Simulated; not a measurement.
# Heat capacity of Ir from its phonons

Iridium (Ir, space group Fm3̄m, No. 225), a = 3.810 Å. The phonons behind the curve were computed with LDA from force constants that density-functional perturbation theory gave on 4 × 4 × 4 wavevectors (a plane-wave cutoff of 816 eV and 16 × 16 × 16 k-points).

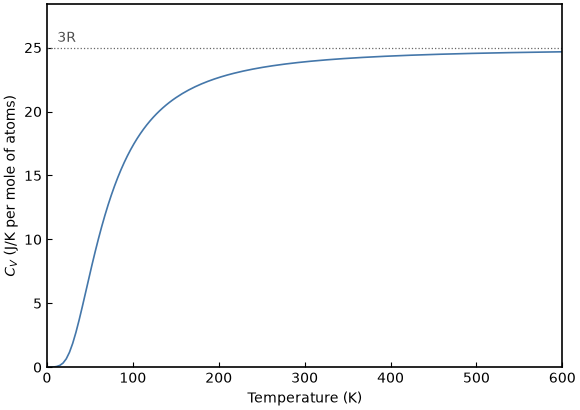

At 300 K the heat capacity is 23.9 J/K per mole of atoms, 96 % of the classical 3R = 24.9. Half of 3R is reached at 70 K and 90 % at 191 K. The highest phonon frequency is 203 cm⁻¹, which corresponds to 292 K: far below that temperature the stiffest modes are hardly excited. The calculation is harmonic and at constant volume, so a measured heat capacity at constant pressure lies somewhat higher at high temperature.

Run time: 42 s on 8 threads of AMD EPYC 9B14 (Zen 4), shared host (DFPT phonons, LDA, Ir, 1 atom, k-mesh 16×16×16, cutoff 816.3 eV, q-mesh 4×4×4).
